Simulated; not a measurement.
**Run report: Be3Se2O, band-structure calculation**

System: Be3Se2O (P6/mmm, 6 atoms in the cell).
Method: DFT PBE, scalar-relativistic, plane waves, PAW, spin-polarised.

The structure was made by a generator, so it may or may not be a known phase. Figures and captions count atoms from 1; the log counts them from 0 in places.

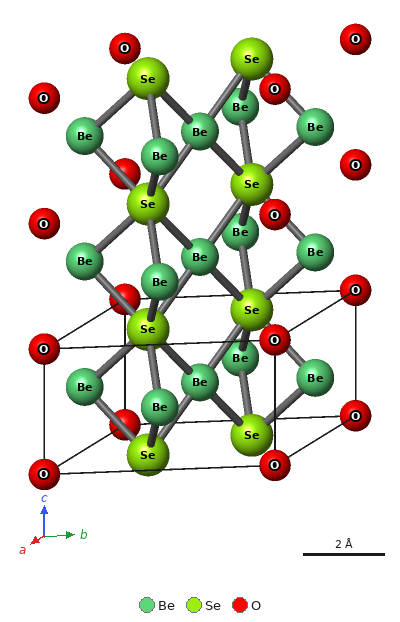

*The input geometry (ball-and-stick view of the cell of the calculation, repeated 1 × 1 × 3, seen slightly off an axis).*

The input:
```yaml
crystal:
  lattice:
    - [5.8142321862, 3.2e-09, 0.0]
    - [-2.9071160959, 5.0352727752, 0.0]
    - [0.0, 0.0, 3.1987176176]
  atoms:
    - { symbol: Be, position: [0.5, 0.0, 0.5] }
    - { symbol: Be, position: [0.0, 0.5, 0.5] }
    - { symbol: Be, position: [0.5, 0.5, 0.5] }
    - { symbol: Se, position: [0.6666666667, 0.3333333333, 0.0] }
    - { symbol: Se, position: [0.3333333333, 0.6666666667, 0.0] }
    - { symbol: O, position: [0.0, 0.0, 0.0], spin: 1.08 }
basis:
  ecutwfc: 420
kpoints:
  mp_grid: { grid: [6, 6, 12] }
  band_path:
    path:
      - [[0.0, 0.0, 0.0], [0.5, 0.0, 0.0], [0.33333333, 0.33333333, 0.0], [0.0, 0.0, 0.0], [0.0, 0.0, 0.5], [0.5, 0.0, 0.5], [0.33333333, 0.33333333, 0.5], [0.0, 0.0, 0.5]]
      - [[0.5, 0.0, 0.5], [0.5, 0.0, 0.0]]
      - [[0.33333333, 0.33333333, 0.5], [0.33333333, 0.33333333, 0.0]]
    npoints: 14
hamiltonian:
  xc: pbe
scf:
  occupations: { method: gaussian, width: 0.1 }
  n_extra_bands: 15
output:
  forces: true
  stress: true
  eigenvalues: true
  populations: true
  dos: { projected: true, de: 0.02, nscf_kmesh: { grid: [8, 8, 15] } }
  bader: true
  write_density: true
  write_potential: true
  elf: true
  volumetric_format: npy
magnetization:
  spin_polarized: true
checkpoint:
  read: start.run
  write: ck
  compress: false
  write_wavefunctions: false
  write_every: 100000
```

Launched with:
```bash
dft run input.yaml --threads 1 --pin off --max-ram 2560MiB --backend cpu --events-out ev --progress --plain --runs-dir out
```

What the program printed:
```
Warning: checkpoint.read: spin seed differs: saved da1d8a0a4ee5…, current 75577b78c6bd…; the loaded state replaces the seed-built initial guess (but the starting_ns of a DFT+U solve that opens without the state's occupation matrices), so the run may converge into the producing seed's basin, or, where the symmetry group that follows from this deck's starting moments and starting_ns does not hold the saved magnetisation, lose that magnetisation at its first build. Where atoms have moved since the state was saved, this difference can also decide whether moments are moved with them. A self-consistent run of this deck without the state starts from its starting moments and, under a DFT+U term, its starting_ns
scf.n_extra_bands = 15 over 22 filled bands (N_el = 44.0): the run solves 37 bands
Engine: dft, x86_64-unknown-linux-gnu
Pseudopotentials: kind: paw
Pseudopotential: Be, paw, valence charge 2, recommended cutoff 420 eV (normal), Be.paw
Pseudopotential: Se, paw, valence charge 16, recommended cutoff 420 eV (normal), Se.paw
Pseudopotential: O, paw, valence charge 6, recommended cutoff 420 eV (normal), O.paw
Functional definition: PBE
  parameter kappa = 0.804
  parameter beta = 0.06672455060314922
  exchange = pbe_x(kappa = kappa, mu = beta*pi^2/3)
  correlation = pbe_c(beta = beta)
Crystal: 6 atoms, lattice volume = 93.646 Å³
Basis set: ecut = 420 eV, 1823 PW (Γ), exchange–correlation on 80×80×48 points (8 copies of the dense FFT grid, shifted against one another)
Bands: 37, of which v1, the nominal top of the filled ones, is band 22 counted from 1 (21 counted from 0)
Symmetry: 24 space group operations
Space group: P6/mmm (ITA 191), of the structure as read, at distance tolerance 4.5e-5 Å
Magnetic group: BNS 191.233 (UNI 1463), of the structure as read, at distance tolerance 4.5e-5 Å
k-points: 49 of 432
Non-local potential: Be, projectors of the file, l = 0: 2, l = 1: 2, l = 2: 1
Non-local potential: Se, projectors of the file, l = 0: 2, l = 1: 2, l = 2: 3, l = 3: 1
Non-local potential: O, projectors of the file, l = 0: 2, l = 1: 2, l = 2: 1
PAW form: soft (Blöchl's): semilocal exchange-correlation on the pseudo side does not see the compensation charge
PAW one-centre angular grid: Be, 110 points (default); XC on 64 Gauss nodes
PAW one-centre angular grid: Se, 590 points (default); XC on 64 Gauss nodes
PAW one-centre angular grid: O, 110 points (default); XC on 64 Gauss nodes
Initial density: read from a saved state, or passed on in memory by an earlier SCF of this step, an earlier step, the calling program or the single point that the run made first
Starting moments: Σ|m| = 1.08 μB on 1 of 6 sites; this step starts from the density that it was given
Initial wavefunctions: pseudopotential atomic-orbital guess
Functional: x = pbe(κ = 0.804, μ = 0.2195149727645171), c = pbe(β = 0.06672455060314922)
iter 1 solved again at ethr=4.23e-6 eV; its pass at ethr=3.10e-3 eV (dr2=1.86e-3 eV) is discarded
SCF iter   1: F=—  HF=-11778.515940 eV  |F-HF|=—  |Δ(HF+E_count)|=         —  Δρ=4.76e-7 (↑4.76e-7 ↓4.05e-7)  dr2=8.25e-10  dr2_m=1.30e-11  M=0.868 μB ∫|m|=1.142 μB  β_m=0.30  ethr=4.23e-6  ⟨swp⟩=2.3  Hψ=24931  notcnv=0
eigensolver tolerance schedule: the retry pair's looser diagonalisation over-reported the residual by 2259846.18 of it (diagonalisation noise at an unbounded share of the residual, at the tolerance the schedule requests for it); recorded, not acted on — ethr = c·dr2/N_el stays at c = 1.0e-1
preconditioner: auto → Kerker (q_TF=auto, 2.406 Å⁻¹)  [metal: Δε(μ)=0.005 eV  Ē_g=12.680 eV  σ=0.100 eV  W_gap=0.03  n_scr=26 (ndim 8)  ℏωp=18.8 eV  f_vac=0.000  D(μ)=3.55/eV (n_scr^D=32)]
spin=Collinear: Kerker preconditioning applied to the charge; magnetization (m = ρ↑ − ρ↓) channel mixes plain (no charge-response kernel on spin).
SCF iter   2: F=—  HF=-11778.515941 eV  |F-HF|=—  |Δ(HF+E_count)|=   2.14e-7  Δρ=6.00e-7 (↑2.73e-7 ↓6.00e-7)  dr2=7.10e-10  dr2_m=4.82e-11  M=0.868 μB ∫|m|=1.142 μB  β_m=0.24  ethr=1.87e-12  ⟨swp⟩=12.0  Hψ=23030  notcnv=0
SCF iter   3: F=-11778.515941 eV  HF=-11778.515941 eV  |F-HF|=1.46e-11  |Δ(HF+E_count)|=  3.82e-11  Δρ=2.19e-7 (↑1.88e-7 ↓2.19e-7)  dr2=9.93e-11  dr2_m=9.06e-12  M=0.868 μB ∫|m|=1.142 μB  ethr=1.61e-12  ⟨swp⟩=4.0  Hψ=12310  notcnv=0
SCF 1 converged in 3 iterations: F = -11778.515941 eV  dr2 = 9.93e-11
  greatest PAW one-centre occupation: 1.000 electrons in one spin orbital (limit 2), on the Se atom at site 4 (counted from 0), in its partial waves of l = 2
NSCF: frozen V_eff on 129 k-points
NSCF: frozen V_eff on 80 k-points
SCF converged after 3 iterations
Magnetization: 0.8684 μB (22.4342 up, 21.5658 down)
Absolute magnetization: 1.1415 μB (∫|ρ↑−ρ↓|, with the PAW one-centre terms)
Spin contamination: 0.1185 ħ² per cell (⟨S²⟩ above its minimum at these occupations)
Per-site moments (μB) at R_I (Å): [(-0.010513944010511584, 0.9563469418952327), (-0.010513944010511754, 0.956346941895233), (-0.010513944010511733, 0.956346941895233), (0.004380104093710394, 0.956346941895233), (0.004380104093710083, 0.9563469418952327), (0.9842790028434591, 1.31947101726)]
Free energy (F): -11778.515941 eV
Harris-Foulkes:  -11778.515941 eV  (|F-HF|=1.46e-11)
Internal energy: -11778.498183 eV  (E = F + TS)
E sigma→0 (E₀):  -11778.507062 eV
Entropy (-TS):   -0.017758 eV (-2.960 meV/atom)
Fermi energy:    6.714138 eV
--- Per-component energies (eV) ---
  E_band       = -828.808714
  E_kinetic    = 460.946118
  E_local      = -5869.244111  (includes V_loc(G=0)·N_el)
  E_nonlocal   = -1129.191998
  E_hartree    = 2827.605791
  E_xc         = -336.781252
  E_vxc        = -346.825913  (∫ρ·V_xc dr)
  E_paw        = -4157.427100  (= ΣΔE_a)
  E_vpaw       = 400.294222  (= ΣTr[D̂ρ^β])
  E_aug_tail   = 0.001089  (compensation charges beyond the density's cutoff)
  E_ewald      = -3574.406719
  E_smearing   = -0.017758  (= −TS)
  E_closure    = 0.000000  (closes the sum)
  Σ components = -11778.515941   (vs F -11778.515941, Δ=0.00e0)
--- Forces (eV/Å), atoms counted from 1 ---
  atom   1  Be     0.00000000     0.00000000     0.00000000
  atom   2  Be     0.00000000    -0.00000000     0.00000000
  atom   3  Be    -0.00000000     0.00000000     0.00000000
  atom   4  Se    -0.00000000     0.00000000     0.00000000
  atom   5  Se     0.00000000    -0.00000000     0.00000000
  atom   6  O      0.00000000     0.00000000     0.00000000
  max |Σ_I F_I| component: 2.31e-18 eV/Å
--- Stress (GPa, compression-positive) ---
        0.007501       0.000000       0.000000
        0.000000       0.007501       0.000000
        0.000000       0.000000       0.015699
  P = ⅓ Tr σ = 0.0102 GPa (0.102 kbar)
--- Band table (eV; the first three rows and the last of 98) ---
  k-point 0 ↑: bands = ["-41.8044", "-41.8032", "-41.7953", "-41.7953", "-41.7946", "-41.7946", "-41.7657", "-41.7657", "-41.7643", "-41.7643", "-9.7184", "-8.8595", "-7.8437", "0.0284", "0.0284", "2.0551", "2.0551", "3.6141", "5.3446", "5.6423", "5.6423", "5.7696", "7.9715", "9.9090", "10.2964", "10.2964", "10.9767", "10.9767", "11.3426", "12.8421", "14.1162", "14.1162", "15.7890", "15.7890", "15.8397", "15.8397", "17.1070"]
  k-point 1 ↑: bands = ["-41.8040", "-41.8028", "-41.7954", "-41.7954", "-41.7947", "-41.7947", "-41.7657", "-41.7657", "-41.7643", "-41.7643", "-9.6949", "-8.8053", "-7.7658", "0.0837", "0.0837", "2.1447", "2.1447", "2.9766", "4.8647", "5.2489", "5.6693", "5.6693", "8.4313", "10.2793", "10.2793", "10.4740", "10.4740", "10.9791", "11.8272", "12.9076", "14.2448", "14.2448", "14.8448", "14.8448", "16.3256", "16.3256", "16.7272"]
  k-point 2 ↑: bands = ["-41.8028", "-41.8015", "-41.7957", "-41.7957", "-41.7950", "-41.7950", "-41.7657", "-41.7657", "-41.7643", "-41.7643", "-9.6343", "-8.6422", "-7.5380", "0.2432", "0.2432", "1.6826", "2.4096", "2.4096", "3.2492", "5.0025", "5.7454", "5.7454", "9.2015", "9.4350", "9.4350", "10.1417", "10.1417", "13.0762", "13.0965", "13.2456", "13.4580", "13.4580", "14.4452", "14.4452", "15.9994", "17.4631", "17.4631"]
  k-point 48 ↓: bands = ["-41.7971", "-41.7971", "-41.7965", "-41.7962", "-41.7962", "-41.7958", "-41.7653", "-41.7640", "-41.7640", "-41.7627", "-7.7795", "-7.0482", "-7.0482", "-1.4909", "-1.4909", "0.9081", "2.8639", "2.8639", "4.5162", "5.6257", "6.7523", "6.7523", "6.9466", "6.9466", "7.1181", "9.8502", "10.9418", "11.7543", "11.9926", "11.9926", "12.8694", "12.8694", "15.7881", "15.7881", "18.3927", "18.3927", "19.4034"]
--- Löwdin populations: 6 sites ---
  site symbol       q [e]    m [muB]
     0     Be      0.7091    -0.0057
     1     Be      0.7091    -0.0057
     2     Be      0.7091    -0.0057
     3     Se     16.9867     0.0110
     4     Se     16.9867     0.0110
     5      O      6.7559     0.9928
  spilling = 0.025988 (of n_electrons = 44.000000)
--- Bader charges: 6 sites ---
  site symbol  charge [e]  shift [e]    m [muB]
     0     Be      1.5282     0.0002    -0.0143
     1     Be      1.5282     0.0002    -0.0143
     2     Be      1.5282     0.0002    -0.0143
     3     Se     -1.9192     0.0003    -0.0337
     4     Se     -1.9193     0.0003    -0.0337
     5      O     -0.7461     0.0000     0.9788
  estimated error of the sums over rays = 4.3e-4 e
```

File bader_charges.tsv:
```
# site	symbol	x_ang	y_ang	z_ang	partial_charge_e	electrons	volume_ang3	relative_density_drop	shared_charge_e	partial_wave_shift_e	spin_moment_mub
# quadrature_error_electrons = 4.3e-4
0	Be	2.9071	0.0000	1.5994	1.52821	2.47179	3.92	-	1.52821	0.00017	-0.01432
1	Be	-1.4536	2.5176	1.5994	1.52820	2.47180	3.92	-	1.52820	0.00017	-0.01432
2	Be	1.4536	2.5176	1.5994	1.52820	2.47180	3.92	-	1.52820	0.00017	-0.01432
3	Se	2.9071	1.6784	0.0000	-1.91925	35.91925	30.63	-	-1.91925	0.00026	-0.03370
4	Se	0.0000	3.3568	0.0000	-1.91927	35.91927	30.63	-	-1.91927	0.00026	-0.03370
5	O	0.0000	0.0000	0.0000	-0.74610	8.74610	20.63	-	-0.74610	0.00000	0.97879
```

File populations.tsv:
```
# site	symbol	l	j	q_up	q_dn
# orbitals = lowdin
# n_electrons = 44.000000
# spilling = 0.025988
0	Be	0_2S	-	0.351672	0.357390
1	Be	0_2S	-	0.351672	0.357390
2	Be	0_2S	-	0.351672	0.357390
3	Se	0_4S	-	0.925058	0.927034
3	Se	1_4P	-	2.573909	2.560893
3	Se	2_3D	-	4.999926	4.999926
4	Se	0_4S	-	0.925058	0.927034
4	Se	1_4P	-	2.573909	2.560893
4	Se	2_3D	-	4.999926	4.999926
5	O	0_2S	-	0.996217	0.994160
5	O	1_2P	-	2.878139	1.887357
```

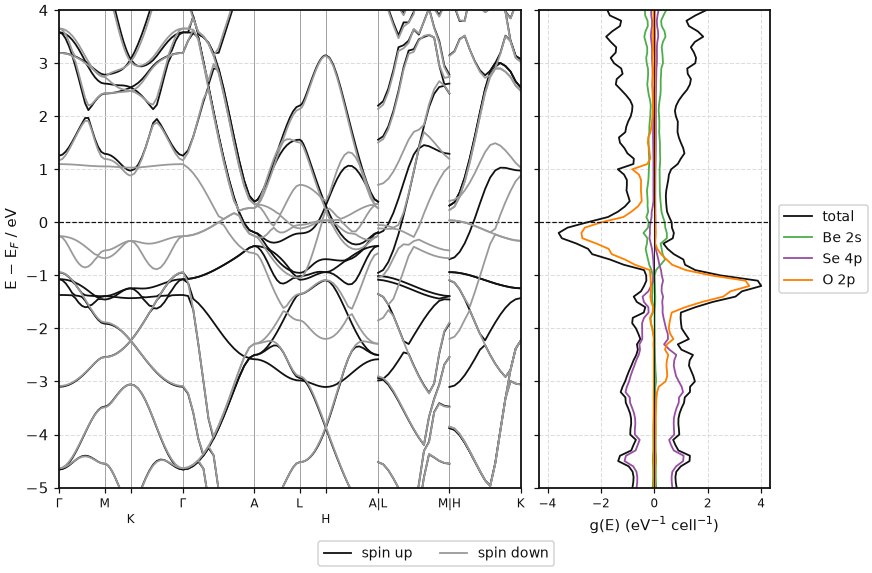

*Band structure along Γ–M–K–Γ–A–L–H–A|L–M|H–K and density of states (projected on Löwdin-orthogonalised atomic shells), with energies from the Fermi level.*

Bands cross the Fermi level: a metal at this level of theory.

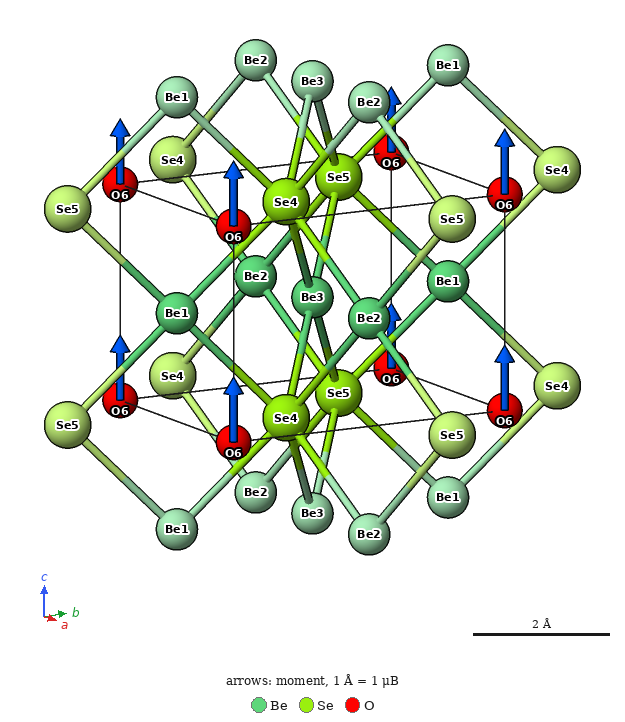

*Magnetic moments of the sites as blue arrows (ball-and-stick view of the cell of the calculation, seen slightly off an axis; neighbours outside the cell are drawn fainter; atoms are numbered from 1 in the order of the input); small moments hardly show. The run is collinear, so the axis drawn is arbitrary.*

Site moments: O6 (0.98 μB). They are counted near the atoms and needn't add up to the moment of the cell.

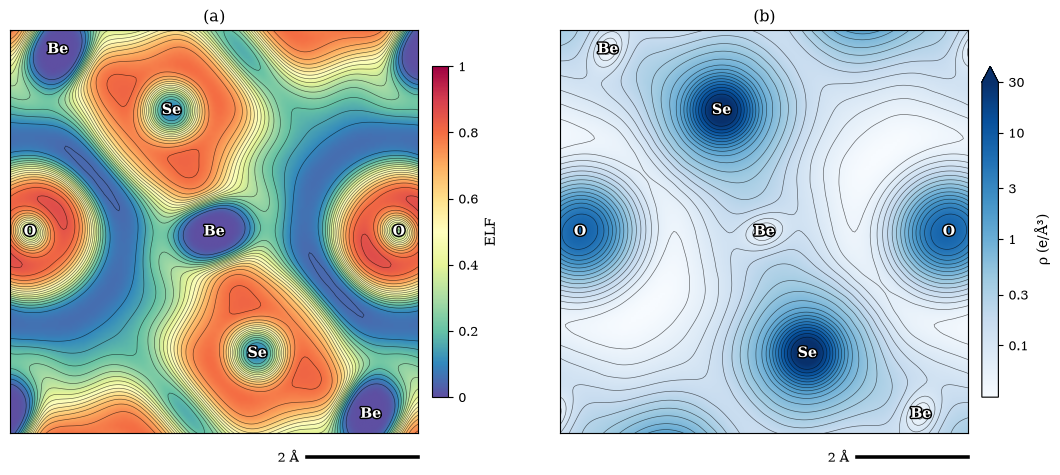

*(a) ELF; (b) valence charge density (pseudo) on the (111) plane of the conventional cell.*

The section cuts through Be, Se and O sites. Be–Se (2.32 Å): ρ is about 0.48 e/Å³ halfway; the ELF is about 0.80 at the midpoint. Away from the nuclei the density in this plane falls to 0.03 e/Å³ at its lowest. The fields are those of the smooth PAW valence density.

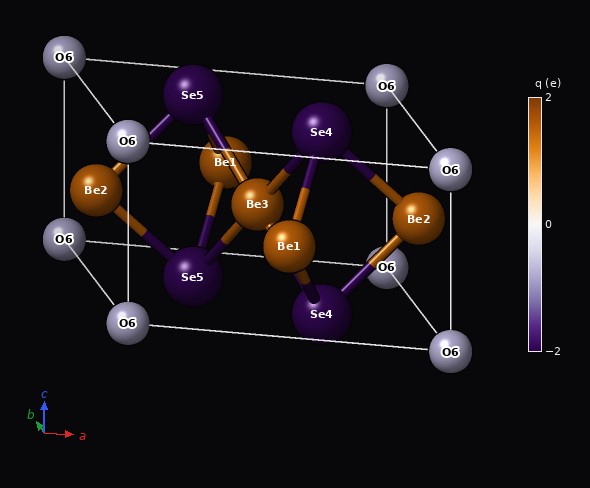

*Bader charges, as the colour of each atom (ball-and-stick view of the cell of the calculation, seen slightly off an axis; atoms are numbered from 1 in the order of the input).*

By element: Be +1.53, Se −1.92 and O −0.75 e.

Summary:

| quantity | value |
| --- | --- |
| outcome | converged |
| space group (tolerance 0.01 Å) | P6/mmm (191) |
| electrons treated | 44 |
| free energy | −11778.5159 eV |
| Fermi energy | 6.714 eV |
| gap on the k-point mesh | none (metallic) |
| net moment of the cell | 0.87 μB |
| integrated absolute moment | 1.14 μB |
| pressure | 0.01 GPa |
| largest force (length of the vector) | under 0.001 eV/Å |
| hardware | 1 thread of Intel Xeon @ 2.70GHz, 189 GiB of memory available, shared host |
| wall time | 2.3 min |
| peak memory | 0.65 GiB |

Warnings of the run: the state was not tested for a lower one.
